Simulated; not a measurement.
# Bilayer T-PbI2: surface electronic structure, part 3 of 4

Aim: the bands that angle-resolved photoemission would see on bilayer T-PbI2, and the vacuum level.

DFT, PBEsol, plane-wave PAW, default files, scalar-relativistic (the session's first sound run).

So far, gap on the k-mesh (eV): step 2 (the crystal that the slab is cut from) 2.12.

**4. Layer-resolved bands, DOS and potential**

The main run: bands along the zone's path, each state's share in the top and middle regions, the DOS and the planar potential.

input.yaml reads:

```yaml
crystal:
  lattice:
    - [4.4410408264, 0.0, 0.0]
    - [-2.2205204132, 3.8460541749, 0.0]
    - [0.0, 0.0, 25.67481]
  atoms:
    - { symbol: I, position: [0.3333333333, 0.6666666667, 0.7056586523] }
    - { symbol: Pb, position: [0.0, 0.0, 0.6316781256] }
    - { symbol: I, position: [0.6666666667, 0.3333333333, 0.5579584282] }
    - { symbol: I, position: [0.3333333333, 0.6666666667, 0.4420415718] }
    - { symbol: Pb, position: [0.0, 0.0, 0.3683218744] }
    - { symbol: I, position: [0.6666666667, 0.3333333333, 0.2943413477] }
kpoints:
  mp_grid: { grid: [6, 6, 1] }
scf:
  occupations: { method: fermi_dirac, width: 0.02 }
  n_extra_bands: 14
hamiltonian:
  xc: pbesol
  pseudopotentials: { kind: paw }
output:
  forces: true
  write_potential: true
  volumetric_format: []
  efg: { contact_densities: true }
  dos:
    projected: true
    de: 0.05
    e_range: [-30, 12]
    method: { smearing: { sigma: 0.12, scheme: gaussian } }
  eigenstates:
    kpoints:
      - [0.33333333, 0.33333333, 0.0]
      - [0.31666667, 0.31666667, 0.0]
      - [0.3, 0.3, 0.0]
      - [0.28333333, 0.28333333, 0.0]
      - [0.26666667, 0.26666667, 0.0]
      - [0.25, 0.25, 0.0]
      # [... 40 more points ...]
      - [0.36666667, 0.26666667, 0.0]
      - [0.35, 0.3, 0.0]
    e_range: [-8.0, 6.0]
    unfold:
      supercell_matrix: [[1, 0, 0], [0, 1, 0], [0, 0, 1]]
      layers:
        axis: 3
        edges: [0.138546, 0.405182, 0.405282, 0.594718, 0.594818, 0.861453]
```

Run with:

```bash
$ dft run input.yaml --threads 4 --pin off --max-ram 12288MiB --backend cpu --events-out ev --progress --plain --runs-dir out
```

Numbers of over 12 decimals in the logs are rounded to 6 here.

The log of the run:

```text
[...]
Crystal: 6 atoms, lattice volume = 438.538 Å³
Basis set: ecut = 420 eV, 8647 PW (Γ), exchange–correlation on 60×60×360 points (8 copies of the dense FFT grid, shifted against one another)
Bands: 62, of which v1, the nominal top of the filled ones, is band 48 counted from 1 (47 counted from 0)
Symmetry: 12 space group operations
[...]
k-points: 7 of 36
[...]
SCF iter   1: F=—  HF=-53242.634596 eV  |F-HF|=—  |Δ(HF+E_count)|=         —  Δρ=1.63e-3  dr2=3.75e-2  ethr=1.77e-3  ⟨swp⟩=10.0  Hψ=2293  notcnv=0  defer=10
[...]
SCF iter   8: F=-53242.630188 eV  HF=-53242.630188 eV  |F-HF|=1.53e-8  |Δ(HF+E_count)|=   2.83e-7  Δρ=1.92e-6  dr2=1.59e-8  ethr=1.04e-10  ⟨swp⟩=21.6  Hψ=3899  notcnv=0
SCF 1 converged in 8 iterations: F = -53242.630188 eV  dr2 = 1.59e-8
[...]
NSCF: frozen V_eff on 48 k-points
[...]
SCF converged after 8 iterations
Free energy (F): -53242.630188 eV
[...]
Internal energy: -53242.630188 eV  (E = F + TS)
E sigma→0 (E₀):  -53242.630188 eV
Fermi energy:    1.466168 eV
[...]
--- Forces (eV/Å), atoms counted from 1 ---
  atom   1  I      0.00000000    -0.00000000     0.06971669
  atom   2  Pb     0.00000000     0.00000000     0.05551173
  atom   3  I      0.00000000     0.00000000     0.01708186
  atom   4  I      0.00000000    -0.00000000    -0.01708186
  atom   5  Pb    -0.00000000    -0.00000000    -0.05551173
  atom   6  I     -0.00000000     0.00000000    -0.06971669
  max |Σ_I F_I| component: 2.78e-17 eV/Å
[...]
atom   1  I  V_zz =    +3.686565   η = 0.0000   by run symmetry: allowed
            electrostatic potential = -8881.742505 V   contact ρ = 1601687.369319 e/Å³
  atom   2  Pb V_zz =    +0.270363   η = 0.0000   by run symmetry: allowed
            electrostatic potential = -17468.995388 V   contact ρ = 16512028.748404 e/Å³
  atom   3  I  V_zz =    +3.981439   η = 0.0000   by run symmetry: allowed
            electrostatic potential = -8881.679789 V   contact ρ = 1601691.294456 e/Å³
  atom   4  I  V_zz =    +3.981439   η = 0.0000   by run symmetry: allowed
            electrostatic potential = -8881.679789 V   contact ρ = 1601691.294456 e/Å³
  atom   5  Pb V_zz =    +0.270363   η = 0.0000   by run symmetry: allowed
            electrostatic potential = -17468.995388 V   contact ρ = 16512028.748404 e/Å³
  atom   6  I  V_zz =    +3.686565   η = 0.0000   by run symmetry: allowed
            electrostatic potential = -8881.742505 V   contact ρ = 1601687.369319 e/Å³
--- Band table (eV; the first three rows and the last of 7) ---
  k-point 0: bands = [... 44 lower, -0.4651, -0.3952, -0.3952, 0.3154, 2.6093, 2.7914, 3.5803, 3.5803, ... 10 higher]
  k-point 1: bands = [... 44 lower, -0.5485, -0.3722, 0.0656, 0.2643, 3.0839, 3.3410, 3.6655, 3.8046, ... 10 higher]
  k-point 2: bands = [... 44 lower, -0.7183, -0.4613, -0.3834, -0.0438, 3.1719, 3.4817, 4.0165, 4.1031, ... 10 higher]
  k-point 6: bands = [... 44 lower, -0.6932, -0.6932, -0.3829, 0.0986, 3.6590, 3.6590, 4.2743, 4.2743, ... 10 higher]
```

Wall time 11 s (4 threads of Intel Xeon 6975P-C (Granite Rapids), shared host); peak memory 1.4 GiB.

Numbers from this step:

| Item | Value |
| --- | --- |
| free energy | -53242.6302 eV |
| share of occupied states in no projected shell | 0.0032 of the occupied states in the window |

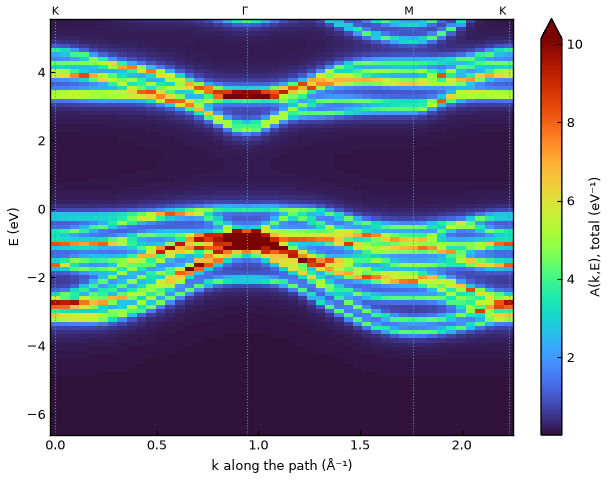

A(k,E), total over k along the path and E. Zero: valence-band maximum.

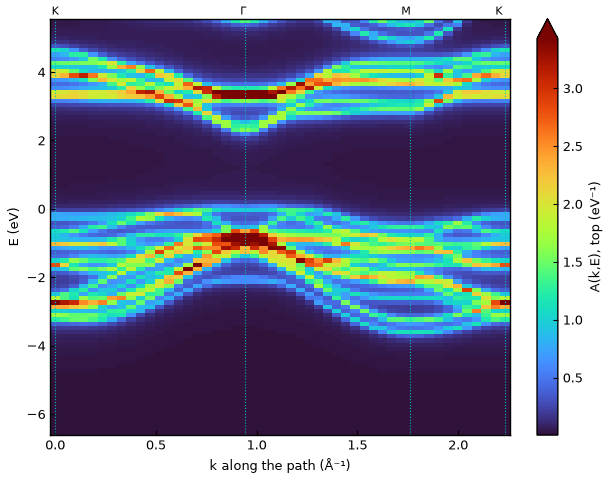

A(k,E), top over k along the path and E. Zero: valence-band maximum.

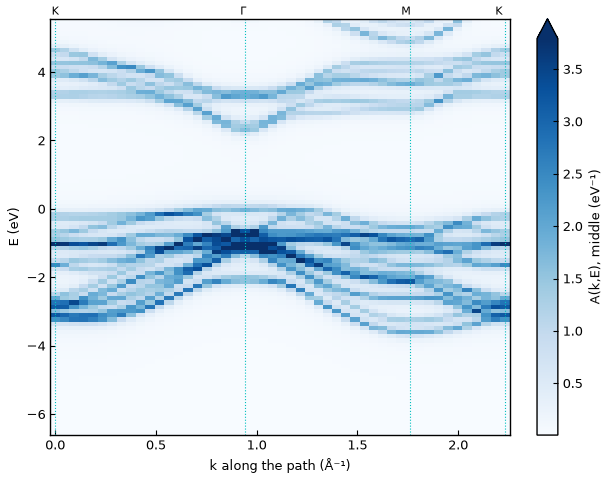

A(k,E), middle over k along the path and E. Zero: valence-band maximum.

Peaks of A(k,E) at the labelled points: for each region the eleven nearest the zero at most, each over 6 % of that point's highest, and the highest may be left out; weight and spread sum the levels within three half widths or 0.3 eV, so near peaks share levels. Peaks of the spectral function, the first 40 of 94 rows:

| point | weight on | E (eV) | A (1/eV) | weight near the peak | rms spread of levels (eV) |
| --- | --- | --- | --- | --- | --- |
| K | total | -3.15 | 8.614 | 3 | 0.138 |
| K | total | -2.77 | 10.45 | 4 | 0.105 |
| K | total | -2.59 | 5.82 | 4 | 0.105 |
| K | total | -1.63 | 8.171 | 2 | 0 |
| K | total | -1.01 | 8.43 | 2 | 0 |
| K | total | -0.71 | 4.641 | 3 | 0.146 |
| K | total | -0.21 | 4.183 | 1 | 0 |
| K | total | 3.35 | 8.093 | 2 | 0 |
| K | total | 3.95 | 8.361 | 3 | 0.134 |
| K | total | 4.25 | 4.771 | 3 | 0.134 |
| K | total | 4.61 | 4.309 | 1 | 0 |
| K | top | -3.15 | 2.198 | 0.741 | 0.137 |
| K | top | -2.77 | 3.663 | 1.308 | 0.098 |
| K | top | -2.59 | 1.857 | 1.308 | 0.098 |
| K | top | -1.63 | 2.826 | 0.696 | 0 |
| K | top | -1.01 | 2.295 | 0.539 | 0 |
| K | top | -0.71 | 1.434 | 0.853 | 0.15 |
| K | top | -0.21 | 1.159 | 0.275 | 0 |
| K | top | 3.35 | 3.117 | 0.772 | 0 |
| K | top | 3.95 | 3.128 | 1.077 | 0.131 |
| K | top | 4.23 | 1.578 | 1.077 | 0.131 |
| K | top | 4.61 | 1.344 | 0.309 | 0 |
| K | middle | -3.15 | 4.213 | 1.517 | 0.138 |
| K | middle | -2.85 | 3.216 | 1.382 | 0.117 |
| K | middle | -2.79 | 3.14 | 1.382 | 0.117 |
| K | middle | -2.59 | 2.104 | 1.382 | 0.117 |
| K | middle | -1.63 | 2.516 | 0.608 | 0 |
| K | middle | -1.01 | 3.836 | 0.922 | 0 |
| K | middle | -0.71 | 1.772 | 1.292 | 0.14 |
| K | middle | -0.21 | 1.865 | 0.449 | 0 |
| K | middle | 3.35 | 1.854 | 0.455 | 0 |
| K | middle | 3.95 | 2.1 | 0.844 | 0.14 |
| K | middle | 4.25 | 1.614 | 0.844 | 0.14 |
| Γ | total | -2.07 | 4.188 | 1 | 0 |
| Γ | total | -1.15 | 11.5 | 5 | 0.113 |
| Γ | total | -0.99 | 12.46 | 10 | 0.192 |
| Γ | total | -0.79 | 16.49 | 7 | 0.107 |
| Γ | total | -0.01 | 4.283 | 1 | 0 |
| Γ | total | 2.29 | 4.732 | 2 | 0.091 |
| Γ | total | 2.47 | 4.813 | 2 | 0.091 |

The DOS has structure finer than the step of the table below, so its rows give means over 2 eV, whole bins alone (the curve runs from -18.0 to 7.03 eV). Peaks (eV: height): total -16.1: 80.3, -11.6: 15.3, -1.1: 11.2, 3.7: 12.6; I 5p -2.5: 7.08, -2.0: 6.43, -1.4: 9.37, -1.1: 10.7; I 5s -11.6: 14.1; Pb 6s -7.5: 6.92, -0.3: 1.06; Pb 6p -2.5: 1.91, 3.3: 6.79, 3.7: 8.34, 4.0: 5.24.

The DOS by E, zero at the valence-band maximum; means over each step; values in states/eV/cell:

| E (eV) | total | I 5p | I 5s | Pb 6s | Pb 6p | Pb 5d |
| --- | --- | --- | --- | --- | --- | --- |
| -16 | 10.00 | 0.0170 | 0.0240 | 1.6e-4 | 0.00172 | 9.96 |
| -14 | 0 | 0 | 0 | 0 | 0 | 0 |
| -12 | 4.00 | 0.0220 | 3.60 | 0.118 | 0.232 | 0.0252 |
| -10 | 0 | 0 | 0 | 0 | 0 | 0 |
| -8 | 1.83 | 0.285 | 0.119 | 1.42 | 0.00188 | 4.4e-4 |
| -6 | 0.166 | 0.0255 | 0.0260 | 0.114 | 2.4e-4 | 0 |
| -4 | 1.01 | 0.694 | 0.0112 | 0.00141 | 0.300 | 6.1e-4 |
| -2 | 7.61 | 6.34 | 0.0584 | 0.0646 | 1.09 | 0.0111 |
| 0 | 3.37 | 3.02 | 0.00614 | 0.269 | 0.0449 | 0.00552 |
| 2 | 0.543 | 0.0847 | 0.0349 | 3.4e-4 | 0.394 | 0 |
| 4 | 5.52 | 1.37 | 0.107 | 0.00108 | 3.59 | 1.8e-4 |
| 6 | 3.49 | 0.0177 | 8.2e-4 | 6.9e-4 | 0.0263 | 0 |

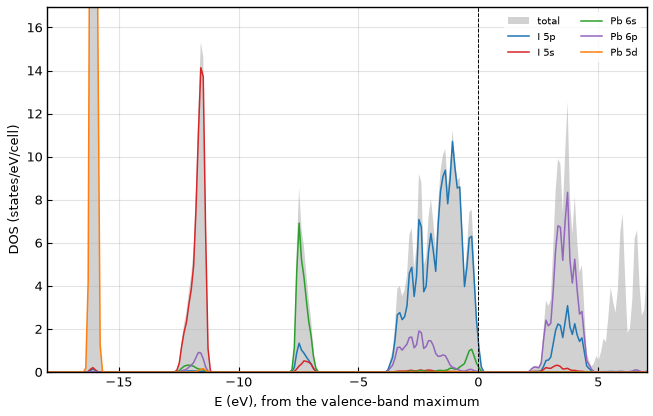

DOS against E. The peaks of deep states run off the scale.

Simulated valence spectra by photon energy, shown to 13 eV, since a deeper line would dwarf them at some energies; the 100 % can be that line's tail at the edge; this run's widths, added to any smearing of the DOS itself: Gaussian 0.15 eV, Lorentzian 0.1 eV plus 0.03 an eV of depth. Intensity against binding energy, zero at the valence-band maximum; values in % of the maximum within 13 eV:

| binding energy (eV) | 21.2 eV | 60 eV | 100 eV | 1486.7 eV | 5950 eV |
| --- | --- | --- | --- | --- | --- |
| -1 | 1.08 | 2.77 | 1.49 | 1.49 | 1.16 |
| 0 | 21.6 | 20.7 | 18.8 | 23.3 | 19.3 |
| 1 | 97.8 | 95.2 | 84.6 | 97.7 | 76.1 |
| 2 | 66.7 | 64.5 | 57.7 | 65.1 | 52.7 |
| 3 | 39.4 | 37.3 | 32.7 | 39.4 | 33.1 |
| 4 | 2.72 | 5.92 | 3.36 | 3.57 | 2.93 |
| 5 | 0.816 | 5.02 | 2.15 | 1.95 | 1.61 |
| 6 | 0.741 | 5.96 | 2.65 | 2.51 | 2.31 |
| 7 | 7.58 | 16.2 | 15.5 | 20.5 | 24.1 |
| 8 | 2.02 | 10.5 | 5.86 | 6.59 | 7.06 |
| 9 | 0.352 | 11.3 | 4.49 | 3.69 | 3.14 |
| 10 | 0.176 | 16.0 | 6.96 | 5.63 | 4.86 |
| 11 | - | 34.8 | 25.6 | 22.7 | 22.6 |
| 12 | - | 64.9 | 58.5 | 57.7 | 60.2 |

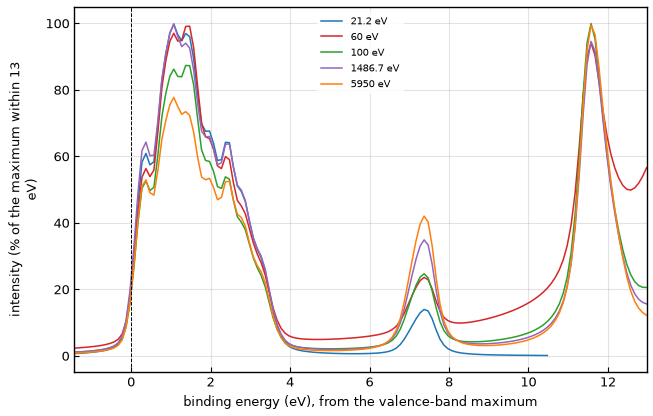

Intensity, plotted against binding energy.

Maxima picked by a test of local sharpness, so broad peaks and shoulders can be missing; peaks within 0.45 eV of a curve's cut are left out. Valence peaks, by row:

| photon energy (eV) | binding energy (eV) | height (% of the maximum within 13 eV) | main shell | its share (%) |
| --- | --- | --- | --- | --- |
| 21.2 | 7.399 | 14.1 | I 5p | 53.19 |
| 21.2 | 2.399 | 65.37 | I 5p | 87.96 |
| 21.2 | 1.949 | 67.98 | I 5p | 90.49 |
| 21.2 | 1.399 | 97.45 | I 5p | 96.07 |
| 21.2 | 1.049 | 100 | I 5p | 98.2 |
| 21.2 | 0.3492 | 61.41 | I 5p | 96.47 |
| 60 | 16.05 | 5326 | Pb 5d | 99.98 |
| 60 | 11.55 | 94.16 | I 5s | 54.9 |
| 60 | 7.399 | 23.69 | Pb 6s | 33.2 |
| 60 | 2.399 | 60.69 | I 5p | 79.67 |
| 60 | 1.449 | 100 | I 5p | 88.15 |
| 60 | 1.049 | 97.19 | I 5p | 88.54 |
| 60 | 0.3492 | 56.7 | I 5p | 89.24 |
| 100 | 16.05 | 1570 | Pb 5d | 99.92 |
| 100 | 11.6 | 100 | I 5s | 85.9 |
| 100 | 7.399 | 24.73 | Pb 6s | 51.48 |
| 100 | 2.399 | 54.6 | I 5p | 85.04 |
| 100 | 1.449 | 88.06 | I 5p | 93.19 |
| 100 | 1.049 | 86.4 | I 5p | 94.59 |
| 100 | 0.3492 | 53.05 | I 5p | 91.21 |
| 1487 | 16.05 | 1051 | Pb 5d | 99.87 |
| 1487 | 11.6 | 95 | I 5s | 88.74 |
| 1487 | 7.399 | 35.03 | Pb 6s | 64.42 |
| 1487 | 2.449 | 64.96 | I 5p | 87.59 |
| 1487 | 1.949 | 66.37 | I 5p | 89.79 |
| 1487 | 1.399 | 94.32 | I 5p | 94.12 |
| 1487 | 1.049 | 100 | I 5p | 95.64 |
| 1487 | 0.3492 | 64.91 | I 5p | 89.71 |
| 5950 | 16.05 | 662 | Pb 5d | 99.79 |
| 5950 | 11.6 | 100 | I 5s | 91.5 |
| 5950 | 7.399 | 42.24 | Pb 6s | 74.96 |
| 5950 | 2.449 | 53.49 | I 5p | 82.03 |
| 5950 | 1.949 | 53.64 | I 5p | 85.13 |
| 5950 | 1.399 | 73.66 | I 5p | 91.78 |
| 5950 | 1.049 | 77.88 | I 5p | 94.25 |
| 5950 | 0.3492 | 53.51 | I 5p | 83.73 |

From the valence-band maximum. Table of planar mean, electrostatic potential by z:

| z (Å) | planar mean, electrostatic potential (eV) |
| --- | --- |
| 0 | 6.05 |
| 2 | 6.05 |
| 4 | 6.05 |
| 6 | 5.60 |
| 8 | -0.677 |
| 10 | -3.55 |
| 12 | 0.928 |
| 14 | 0.266 |
| 16 | -4.98 |
| 18 | 0.235 |
| 20 | 5.88 |
| 22 | 6.05 |
| 24 | 6.05 |

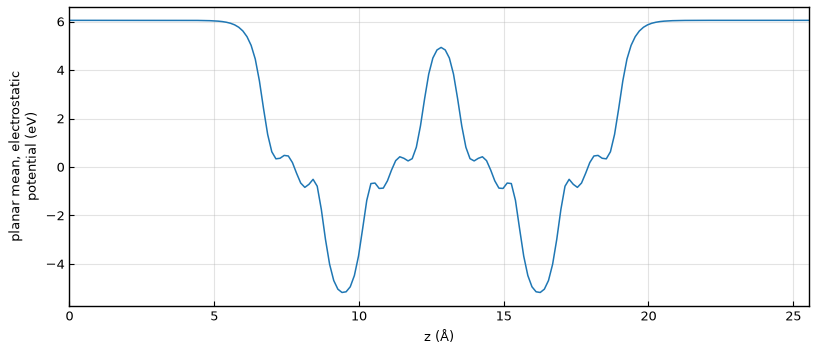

Planar mean, electrostatic potential against z.

Sums over each group's atoms; left-over states aren't shared out by site. Site centres, by row:

| group | element | shell | occupied states | centre of occupied part (eV) | centre up to the window's top (eV) |
| --- | --- | --- | --- | --- | --- |
| layer 1 | I | 5s | 1.922 | -11.34 | -10.81 |
| layer 1 | I | 5p | 5.208 | -1.719 | -1.05 |
| layer 2 | Pb | 6s | 1.99 | -6.492 | -6.479 |
| layer 2 | Pb | 6p | 1.671 | -3.698 | 1.462 |
| layer 2 | Pb | 5d | 9.999 | -16.01 | -16.01 |
| layer 3 | I | 5s | 1.923 | -11.38 | -10.86 |
| layer 3 | I | 5p | 5.196 | -1.834 | -1.137 |
| middle | I | 5s | 1.923 | -11.38 | -10.86 |
| middle | I | 5p | 5.196 | -1.834 | -1.137 |
| other layers | Pb | 6s | 1.99 | -6.492 | -6.479 |
| other layers | Pb | 6p | 1.671 | -3.698 | 1.462 |
| other layers | Pb | 5d | 9.999 | -16.01 | -16.01 |
| other layers | I | 5s | 1.922 | -11.34 | -10.81 |
| other layers | I | 5p | 5.208 | -1.719 | -1.05 |

Window up to 7.0 eV. Shell moments, by row:

| element | shell | occupied states an atom | centre of occupied part (eV) | rms width of occupied part (eV) | centre up to the window's top (eV) | rms width up to the window's top (eV) |
| --- | --- | --- | --- | --- | --- | --- |
| I | 5s | 1.922 | -11.36 | 1.621 | -10.83 | 3.161 |
| I | 5p | 5.202 | -1.776 | 1.505 | -1.093 | 2.303 |
| Pb | 6s | 1.99 | -6.492 | 2.866 | -6.479 | 2.889 |
| Pb | 6p | 1.671 | -3.698 | 3.322 | 1.462 | 3.811 |
| Pb | 5d | 9.999 | -16.01 | 0.6575 | -16.01 | 0.6662 |

Recipe: projected DOS times atomic cross section and asymmetry factor (unpolarised light, 45° from the beam), occupied states only, Fermi edge at 77 K, a Lorentzian width of 0.1 eV growing by 0.03 eV per eV of binding energy, and a resolution of 0.15 eV. Each atom is damped by exp[−depth/(λ cos θ)], θ = 60° from the normal, λ from the universal curve. Curves are cut 10 eV under the photon energy, above any shell that the free atom's threshold puts out of reach, or at the lower edge of the window: 10.5 eV at 21.2 eV, 18 eV at 60 eV, 18 eV at 100 eV, 18 eV at 1486.7 eV and 18 eV at 5950 eV. Matrix elements of the solid and inelastic losses aren't modelled, nor non-dipole terms, which matter above 3 keV.

Share of each shell in the spectrum's area (%), by photon energy:

| shell | 21.2 eV | 60 eV | 100 eV | 1486.7 eV | 5950 eV |
| --- | --- | --- | --- | --- | --- |
| I 5s | 0.0 | 1.0 | 5.2 | 6.9 | 10.7 |
| I 5p | 91.0 | 3.4 | 9.8 | 15.4 | 16.8 |
| Pb 6s | 2.9 | 0.2 | 0.8 | 1.8 | 3.6 |
| Pb 6p | 6.1 | 0.3 | 0.7 | 0.9 | 1.7 |
| Pb 5d | 0.0 | 95.1 | 83.6 | 75.0 | 67.2 |

Cross sections used, in Mb an electron:

| shell | 21.2 eV | 60 eV | 100 eV | 1486.7 eV | 5950 eV |
| --- | --- | --- | --- | --- | --- |
| I 5s | - | 0.063 | 0.046 | 9.6e-4 | 7.1e-5 |
| I 5p | 1.9 | 0.062 | 0.024 | 7.5e-4 | 3.8e-5 |
| Pb 6s | 0.31 | 0.020 | 0.014 | 4.9e-4 | 4.6e-5 |
| Pb 6p | 0.99 | 0.053 | 0.014 | 2.8e-4 | 2.4e-5 |
| Pb 5d | - | 2.6 | 0.35 | 0.0037 | 1.5e-4 |

Regions along c: top from 15.3 to 22.1 Å, middle from 10.4 to 15.3 Å.

States with weight above 0.08 nearest the zero at K of the zone, within the window kept, -3.6 to 5.6 eV (levels that the program groups as degenerate share a row):

| E (eV) | weight, total | weight, top | weight, middle |
| --- | --- | --- | --- |
| -3.16 | 2.00 | 0.50 | 1.00 |
| -2.87 | 1.00 | 0.24 | 0.52 |
| -2.76 | 2.00 | 0.76 | 0.47 |
| -2.57 | 1.00 | 0.30 | 0.39 |
| -1.62 | 2.00 | 0.70 | 0.61 |
| -1.01 | 2.00 | 0.54 | 0.92 |
| -0.70 | 1.00 | 0.32 | 0.37 |
| -0.22 | 1.00 | 0.28 | 0.45 |
| 3.34 | 2.00 | 0.77 | 0.46 |
| 3.96 | 2.00 | 0.75 | 0.49 |

States with weight above 0.08 nearest the zero at Γ of the zone, within the window kept, -3.6 to 5.6 eV (levels that the program groups as degenerate share a row):

| E (eV) | weight, total | weight, top | weight, middle |
| --- | --- | --- | --- |
| -2.06 | 1.00 | 0.21 | 0.58 |
| -1.28 | 1.00 | 0.40 | 0.20 |
| -1.15 | 2.00 | 0.26 | 1.49 |
| -0.99 | 2.00 | 0.64 | 0.71 |
| -0.82 | 2.00 | 0.85 | 0.30 |
| -0.78 | 1.00 | 0.41 | 0.18 |
| -0.71 | 2.00 | 0.48 | 1.03 |
| 0.00 | 1.00 | 0.25 | 0.49 |
| 2.29 | 1.00 | 0.33 | 0.34 |
| 2.48 | 1.00 | 0.32 | 0.36 |

States with weight above 0.08 nearest the zero at M of the zone, within the window kept, -3.6 to 5.6 eV (levels that the program groups as degenerate share a row):

| E (eV) | weight, total | weight, top | weight, middle |
| --- | --- | --- | --- |
| -2.60 | 1.00 | 0.24 | 0.51 |
| -2.12 | 1.00 | 0.23 | 0.53 |
| -2.08 | 1.00 | 0.37 | 0.26 |
| -1.91 | 1.00 | 0.34 | 0.32 |
| -1.63 | 1.00 | 0.32 | 0.35 |
| -1.21 | 1.00 | 0.37 | 0.26 |
| -1.12 | 1.00 | 0.33 | 0.34 |
| -0.94 | 1.00 | 0.28 | 0.44 |
| -0.84 | 1.00 | 0.24 | 0.51 |
| -0.52 | 1.00 | 0.28 | 0.43 |

The largest force component on a free atom is 0.070 eV/Å. The relaxation held a dispersion term that this run leaves out, so the two needn't agree; the term doesn't enter the levels.

(Part 3 of 4 ends here.)

[Logs are printed without paths, hosts, clocks, repeated set-up lines and the standing remarks that a program may print on its own settings, such as how far it seeks lower states.]

[Hosts, paths, dates, database ids (printed as entryN), source tags and the programs' standing remarks are cut or masked in the printed files.]

[Maps of the electrostatic potential energy from the program leave out the sawtooth potential of an applied field or a dipole correction, so their vacuum need not be flat; work functions include it.]
